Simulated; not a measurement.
# Structure of BAs

BAs (space group F4̄3m, No. 216), a = 4.784 Å. This is the relaxed structure, by r²SCAN.

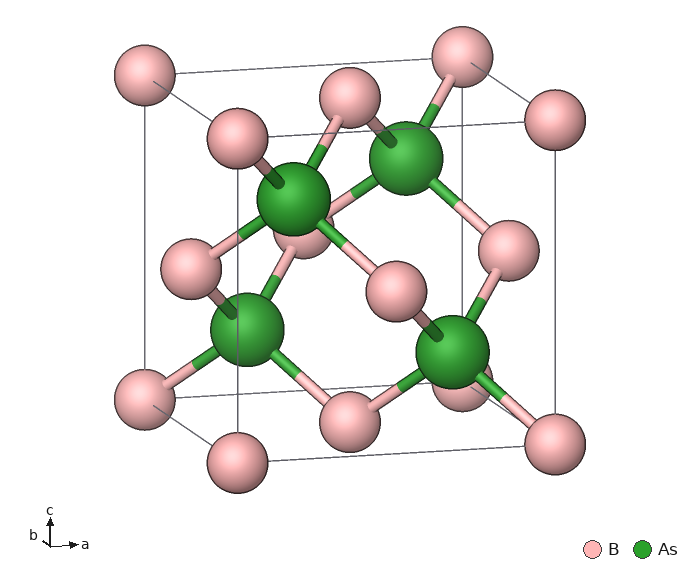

The frame is the conventional cell.

Each B has four As neighbours, 2.07 Å away, at the corners of a regular tetrahedron. Each As has four B neighbours, 2.07 Å away, at the corners of a regular tetrahedron. The bonds link all atoms into one three-dimensional net.

With 4 formula units in a cell of 109.5 Å³ the density is 5.20 g/cm³.

Measured cost: 9.5 s on 4 threads of AMD EPYC 7R43 (Zen 3), shared host (cell relaxation, r2SCAN, BAs, 2 atoms, k-mesh 10×10×10, cutoff 500 eV).
